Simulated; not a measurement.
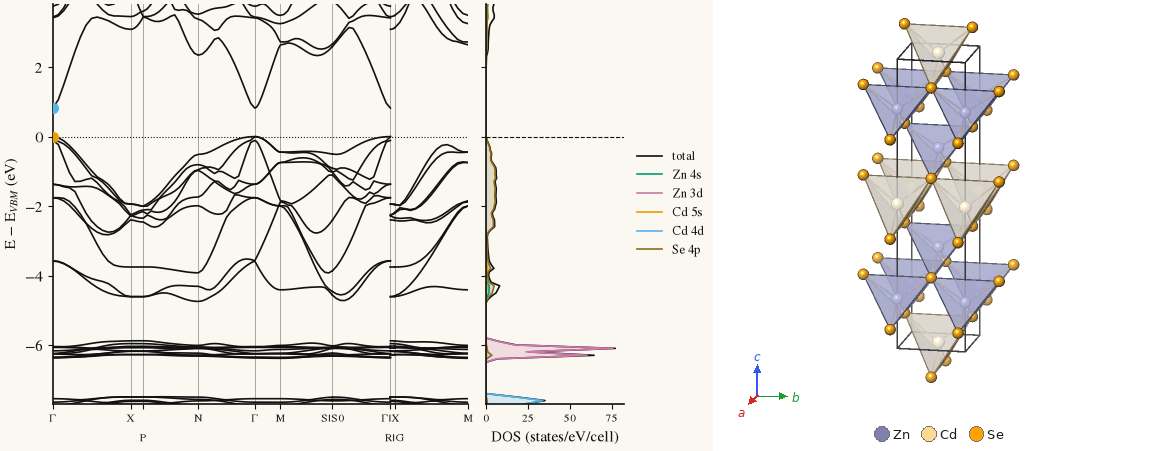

Band structure and density of states of Zn$_{2}$CdSe$_{3}$, space group I-4m2, 6 atoms in the cell, beside the structure. DFT PBE, scalar-relativistic, plane waves, PAW, no spin polarisation, 10×10×10 k mesh, Gaussian smearing of 0.02 eV. Energies are counted from the top of the valence band. The partial curves are projected on Löwdin-orthogonalised atomic shells; they sum to less than the total at higher energies, where shells without a projector contribute.

The material is gapped. The gap along this path is 0.82 eV and direct: both edges lie at Γ. Two bands meet at the valence-band top at Γ: it is doubly degenerate (spin aside). The next level lies only 0.11 eV lower. The direct gaps are 2.85 eV at N, 0.82 eV at Γ and 5.02 eV at X. By projected weight, the top eV of the valence band is Se 4p almost alone.

The structure is an invented one, so it need not be a known or stable phase.

The PBE single point behind this (6 atoms in its input) took 12 min on one thread of Intel Xeon at 2.5 GHz (Skylake/Cascade Lake), with a peak memory of 1.6 GiB. The host was shared, and the program was a development build.
